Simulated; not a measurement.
# Neighbours in Si, shell by shell

Si, tetragonal, space group I4₁/amd (No. 141), with a = 4.759 Å and c = 2.618 Å. The picture shows the structure after relaxing cell and atoms with LDA.

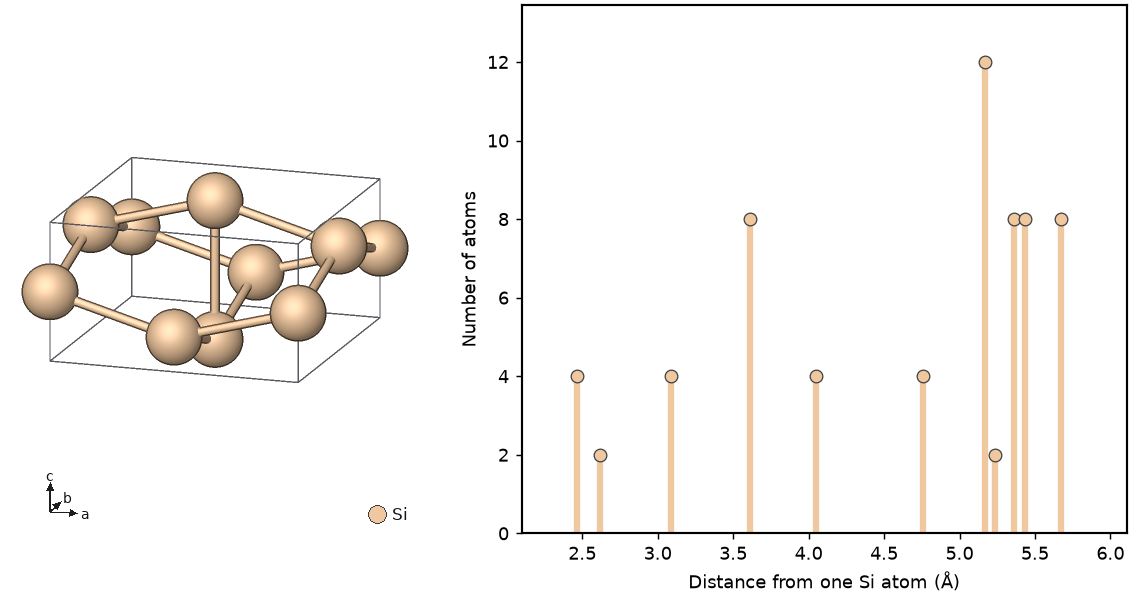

Counting outward from one Si, the atoms come in shells: 4 Si at 2.47 Å, 2 Si at 2.62 Å, 4 Si at 3.09 Å and 8 Si at 3.61 Å. These are the distances at which a pair distribution function of the crystal peaks.

| distance (Å) | element | atoms |
| --- | --- | --- |
| 2.468 | Si | 4 |
| 2.618 | Si | 2 |
| 3.085 | Si | 4 |
| 3.611 | Si | 8 |
| 4.046 | Si | 4 |
| 4.759 | Si | 4 |
| 5.169 | Si | 12 |
| 5.236 | Si | 2 |
| 5.361 | Si | 8 |
| 5.432 | Si | 8 |
| 5.672 | Si | 8 |

This is not the usual form of Si, which has the space group Fd3̄m.

The run (cell relaxation, LDA, Si, 2 atoms, k-mesh 16×16×16, cutoff 420 eV) took 6.1 s on 4 threads of Arm Neoverse V1, shared host.
